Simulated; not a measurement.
## Single-point calculation of Al6Ru

System: Al6Ru (P1, 14 atoms in the cell).
Method: DFT PBE, scalar-relativistic, plane waves, PAW, no spin polarisation.

The structure derives from a Materials Project entry. Figures and captions count atoms from 1; the log counts them from 0 in places.

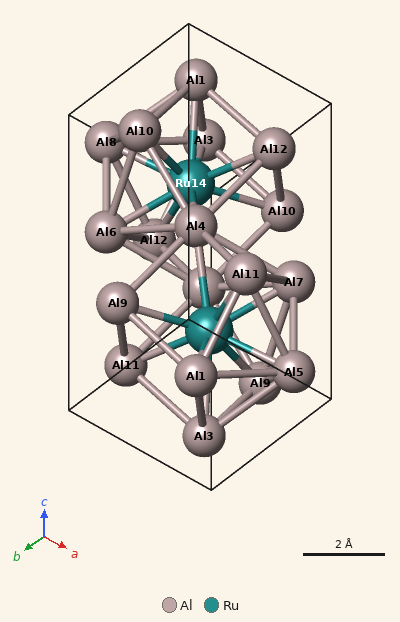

Fig. 1: The structure as given in the input (ball-and-stick view of the cell of the calculation, seen at an oblique angle; atoms are numbered from 1 in the order of the input). Near neighbours in the crystal (not all of them lie inside the picture): Al has 9 Al at 2.66 to 2.98 Å and 2 Ru at 2.56 to 2.63 Å; Al has 10 Al at 2.56 to 2.95 Å and 1 Ru at 2.50 Å; Ru has 10 Al at 2.50 to 2.63 Å.

## Input file
```yaml
crystal:
  lattice:
    - [3.7297716873, -3.260128098, 0.0]
    - [3.7297716873, 3.260128098, 0.0]
    - [0.0, 0.0, 8.91300468]
  atoms:
    - { symbol: Al, position: [0.3242178041, 0.3236955393, -0.0037851391] }
    - { symbol: Al, position: [0.68098512, 0.68098512, 0.5] }
    - { symbol: Al, position: [0.68098512, 0.68098512, 0.0] }
    - { symbol: Al, position: [0.31901488, 0.31901488, 0.5] }
    - { symbol: Al, position: [0.8571994, 0.1428006, 0.09841014] }
    - { symbol: Al, position: [0.1428006, 0.8571994, 0.59841014] }
    - { symbol: Al, position: [0.8571994, 0.1428006, 0.40158986] }
    - { symbol: Al, position: [0.1428006, 0.8571994, 0.90158986] }
    - { symbol: Al, position: [0.02104558, 0.617227, 0.25] }
    - { symbol: Al, position: [0.97895442, 0.382773, 0.75] }
    - { symbol: Al, position: [0.382773, 0.97895442, 0.25] }
    - { symbol: Al, position: [0.617227, 0.02104558, 0.75] }
    - { symbol: Ru, position: [0.53502658, 0.46497342, 0.25] }
    - { symbol: Ru, position: [0.46497342, 0.53502658, 0.75] }
basis:
  ecutwfc: 500
  fft_grid_basis: typed
kpoints:
  mp_grid: { grid: [8, 8, 4] }
hamiltonian:
  xc: pbe
  pseudopotentials: { kind: paw }
scf:
  occupations: { method: gaussian, width: 0.05 }
output:
  forces: true
  stress: true
  eigenvalues: true
  bader: true
  write_density: true
  volumetric_format: npy
```

Command:
```bash
dft run input.yaml --threads 4 --pin off --max-ram 8192MiB --backend cpu --events-out ev --progress --plain --runs-dir out
```

## Log
```
Engine: dft, x86_64-unknown-linux-gnu
Pseudopotentials: kind: paw
Pseudopotential: Al, paw, valence charge 3, recommended cutoff 420 eV (normal), Al.paw
Pseudopotential: Ru, paw, valence charge 16, recommended cutoff 420 eV (normal), Ru.paw
Functional definition: PBE
  parameter kappa = 0.804
  parameter beta = 0.06672455060314922
  exchange = pbe_x(kappa = kappa, mu = beta*pi^2/3)
  correlation = pbe_c(beta = beta)
Crystal: 14 atoms, lattice volume = 216.756 Å³
Basis set: ecut = 500 eV, 5511 PW (Γ), exchange–correlation on 80×80×144 points (8 copies of the dense FFT grid, shifted against one another)
Bands: 48, of which v1, the nominal top of the filled ones, is band 34 counted from 1 (33 counted from 0)
Symmetry: 1 space group operations
Space group: P1 (ITA 1), of the structure as read, at distance tolerance 6.0e-5 Å
k-points: 132 of 256 (time reversal used)
Non-local potential: Al, projectors of the file, l = 0: 2, l = 1: 2, l = 2: 1
Non-local potential: Ru, projectors of the file, l = 0: 3, l = 1: 2, l = 2: 2, l = 3: 1
PAW form: soft (Blöchl's): semilocal exchange-correlation on the pseudo side does not see the compensation charge
PAW one-centre angular grid: Al, 110 points (default); XC on 64 Gauss nodes
PAW one-centre angular grid: Ru, 590 points (default); XC on 64 Gauss nodes
Initial density: superposition of atomic densities (neutral atoms: chi_scale 0, normalization atom), corrected by the library's trained network
Initial wavefunctions: pseudopotential atomic-orbital guess
Functional: x = pbe(κ = 0.804, μ = 0.2195149727645171), c = pbe(β = 0.06672455060314922)
SCF iter   1: F=—  HF=-18211.820685 eV  |F-HF|=—  |Δ(HF+E_count)|=         —  Δρ=5.80e-3  dr2=1.32e-1  ethr=1.77e-3  ⟨swp⟩=6.4  Hψ=27353  notcnv=0  defer=67
preconditioner: auto → Kerker (q_TF=auto, 2.249 Å⁻¹)  [metal: Δε(μ)=0.012 eV  Ē_g=6.608 eV  σ=0.050 eV  W_gap=0.13  n_scr=42 (ndim 8)  ℏωp=18.2 eV  f_vac=0.000  D(μ)=3.98/eV (n_scr^D=18)]
SCF iter   2: F=—  HF=-18211.807324 eV  |F-HF|=—  |Δ(HF+E_count)|=   1.34e-2  Δρ=2.78e-3  dr2=3.53e-2  ethr=1.95e-4  ⟨swp⟩=1.4  Hψ=7505  notcnv=0  defer=298
SCF iter   3: F=—  HF=-18211.802155 eV  |F-HF|=—  |Δ(HF+E_count)|=   5.17e-3  Δρ=4.40e-4  dr2=7.61e-4  ethr=5.20e-5  ⟨swp⟩=2.1  Hψ=7153  notcnv=0  defer=298
SCF iter   4: F=—  HF=-18211.801952 eV  |F-HF|=—  |Δ(HF+E_count)|=   2.04e-4  Δρ=1.26e-4  dr2=6.23e-5  ethr=1.12e-6  ⟨swp⟩=2.0  Hψ=8762  notcnv=0  defer=298
SCF iter   5: F=—  HF=-18211.802001 eV  |F-HF|=—  |Δ(HF+E_count)|=   4.92e-5  Δρ=2.89e-5  dr2=2.45e-6  ethr=9.16e-8  ⟨swp⟩=2.3  Hψ=9615  notcnv=0  defer=298
SCF iter   6: F=-18211.802000 eV  HF=-18211.802000 eV  |F-HF|=1.73e-8  |Δ(HF+E_count)|=   3.83e-7  Δρ=4.50e-6  dr2=4.24e-8  ethr=1.47e-10  ⟨swp⟩=9.6  Hψ=32948  notcnv=0
SCF 1 converged in 6 iterations: F = -18211.802000 eV  dr2 = 4.24e-8
  greatest PAW one-centre occupation: 0.998 electrons in one spin orbital (limit 2), on the Ru atom at site 13 (counted from 0), in its partial waves of l = 0
SCF converged after 6 iterations
Free energy (F): -18211.802000 eV
Harris-Foulkes:  -18211.802000 eV  (|F-HF|=1.73e-8)
Internal energy: -18211.796749 eV  (E = F + TS)
E sigma→0 (E₀):  -18211.799375 eV
Entropy (-TS):   -0.005251 eV (-0.375 meV/atom)
Fermi energy:    10.376178 eV
--- Per-component energies (eV) ---
  E_band       = -323.340880
  E_kinetic    = 1319.917991
  E_local      = -5391.896489  (includes V_loc(G=0)·N_el)
  E_nonlocal   = 810.754708
  E_hartree    = 2131.640225
  E_xc         = -864.789210
  E_vxc        = -835.098828  (∫ρ·V_xc dr)
  E_paw        = -12532.240742  (= ΣΔE_a)
  E_vpaw       = -490.293493  (= ΣTr[D̂ρ^β])
  E_aug_tail   = 0.000169  (compensation charges beyond the density's cutoff)
  E_ewald      = -3685.183402
  E_smearing   = -0.005251  (= −TS)
  E_closure    = -0.000000  (closes the sum)
  Σ components = -18211.802000   (vs F -18211.802000, Δ=0.00e0)
--- Forces (eV/Å), atoms counted from 1 ---
  atom   1  Al    -0.39473200    -0.03898620     0.30666642
  atom   2  Al     0.03183336    -0.00274487    -0.01163758
  atom   3  Al     0.14300089    -0.00024583    -0.00021083
  atom   4  Al    -0.02719680    -0.00195610    -0.01078294
  atom   5  Al     0.08298999    -0.09228474    -0.05592163
  atom   6  Al    -0.00162889     0.05333849    -0.04182740
  atom   7  Al     0.00084921    -0.04098592     0.03042099
  atom   8  Al     0.05281086     0.10971604     0.04693241
  atom   9  Al     0.07680320     0.02501794    -0.01645067
  atom  10  Al    -0.07905539    -0.03408759    -0.01748552
  atom  11  Al    -0.04078212     0.08227375    -0.05286387
  atom  12  Al     0.07117506    -0.06461013    -0.01602934
  atom  13  Ru     0.01324343     0.02914099    -0.05186984
  atom  14  Ru     0.07069097    -0.02359004    -0.10894271
  max |Σ_I F_I| component: 4.20e-6 eV/Å
--- Stress (GPa, compression-positive) ---
        2.632910       0.042905      -0.010900
        0.042905       3.330736      -0.074096
       -0.010900      -0.074096       3.429374
  P = ⅓ Tr σ = 3.1310 GPa (31.310 kbar)
--- Band table (eV; the first three rows and the last of 132) ---
  k-point 0: bands = ["-62.2821", "-62.2739", "-32.3562", "-32.3531", "-32.3478", "-32.3422", "-32.3365", "-32.3235", "-0.8083", "0.9873", "1.1404", "4.3382", "4.3623", "5.0189", "5.4360", "5.4979", "5.6065", "5.6318", "6.0977", "6.4530", "6.5686", "6.6719", "6.7171", "6.7689", "7.1210", "7.2580", "7.3068", "7.5451", "7.6049", "8.3149", "8.3789", "8.9484", "9.2998", "9.4979", "10.2417", "11.1358", "11.3384", "11.6052", "11.7424", "11.7854", "12.1179", "12.8527", "13.0505", "13.1180", "13.1471", "13.4981", "13.8735", "14.2340"]
  k-point 1: bands = ["-62.2821", "-62.2739", "-32.3562", "-32.3531", "-32.3478", "-32.3422", "-32.3365", "-32.3235", "-0.6884", "0.2554", "2.0670", "4.1776", "4.4230", "4.9383", "5.1813", "5.3509", "5.4724", "5.5534", "5.8341", "5.9949", "6.7223", "6.7441", "6.8898", "6.9863", "7.1824", "7.2792", "7.4100", "7.7222", "7.8418", "8.6085", "8.6998", "8.9970", "9.3495", "9.5641", "10.3800", "11.2619", "11.3097", "11.3369", "11.6035", "11.6312", "11.6706", "11.9772", "12.1501", "12.9727", "13.2996", "13.5833", "13.9614", "14.5955"]
  k-point 2: bands = ["-62.2821", "-62.2739", "-32.3562", "-32.3531", "-32.3478", "-32.3422", "-32.3364", "-32.3235", "-0.3417", "-0.3206", "3.1949", "3.2119", "4.6454", "4.6732", "5.2063", "5.2318", "5.4089", "5.4305", "5.7692", "5.7886", "6.8127", "6.8349", "6.8467", "6.8670", "7.2355", "7.2489", "7.7626", "7.7761", "8.2998", "8.3252", "9.3611", "9.3745", "9.4009", "9.4255", "10.9707", "10.9820", "11.0348", "11.0461", "11.4697", "11.4820", "11.6396", "11.6678", "11.9337", "11.9553", "13.0651", "13.0945", "14.8593", "14.8714"]
  k-point 131: bands = ["-62.2821", "-62.2738", "-32.3567", "-32.3539", "-32.3483", "-32.3429", "-32.3365", "-32.3235", "2.0889", "2.1007", "2.2493", "2.2790", "2.9819", "3.0175", "3.3058", "3.3291", "5.1780", "5.2013", "5.4183", "5.4292", "5.9056", "5.9233", "6.4859", "6.5123", "7.2961", "7.3192", "8.2504", "8.2921", "8.4866", "8.4983", "8.7710", "8.8037", "9.4617", "9.4767", "12.8926", "12.9022", "13.1675", "13.2089", "13.5535", "13.5713", "13.5891", "13.6120", "13.9708", "13.9882", "14.0129", "14.0331", "14.1410", "14.1576"]
--- Bader charges: 14 sites ---
  site symbol  charge [e]  shift [e]
     0     Al      0.8359     0.0004
     1     Al      0.7474     0.0004
     2     Al      0.7528     0.0004
     3     Al      0.7496     0.0004
     4     Al      0.5439     0.0000
     5     Al      0.5580     0.0000
     6     Al      0.5580     0.0001
     7     Al      0.5321     0.0001
     8     Al      1.1038     0.0007
     9     Al      1.1091     0.0007
    10     Al      1.1010     0.0007
    11     Al      1.1061     0.0007
    12     Ru     -4.8145     0.0022
    13     Ru     -4.8832     0.0021
  estimated error of the sums over rays = 6.0e-4 e
```

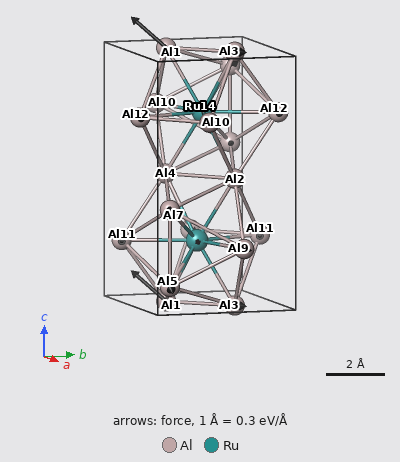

Fig. 2: Forces on the atoms as black arrows (ball-and-stick view of the cell of the calculation, seen at an oblique angle; atoms are numbered from 1 in the order of the input); the smallest are left out. The largest act on Al1 (0.50 eV/Å). The geometry is not a stationary point of this energy.

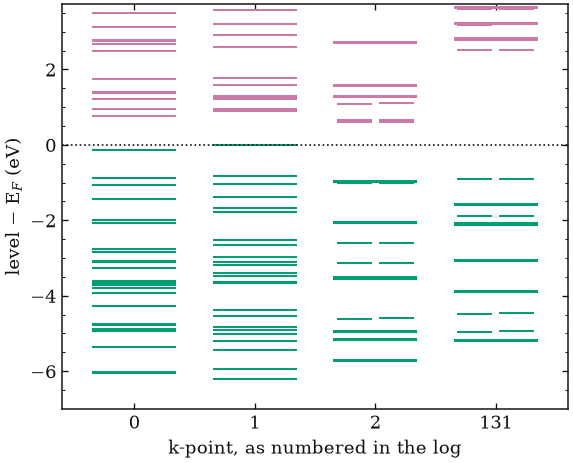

Fig. 3: Kohn–Sham levels near the Fermi level (dotted) at the few k-points that the log prints; levels within 0.02 eV of each other stand side by side. The system is metallic on the full mesh.

## Key numbers

```csv
quantity,value
outcome,converged
space group (tolerance 0.01 Å),P1 (1)
electrons treated,68
free energy,−18211.8020 eV
Fermi energy,10.376 eV
gap on the k-point mesh,none (metallic)
pressure,3.13 GPa
largest force (length of the vector),0.501 eV/Å
hardware,"4 threads of Intel Xeon @ 2.50GHz (Skylake/Cascade Lake), 64 GiB of memory available, shared host"
wall time,2.4 min (CPU time 9.5 min)
peak memory,1.5 GiB
```
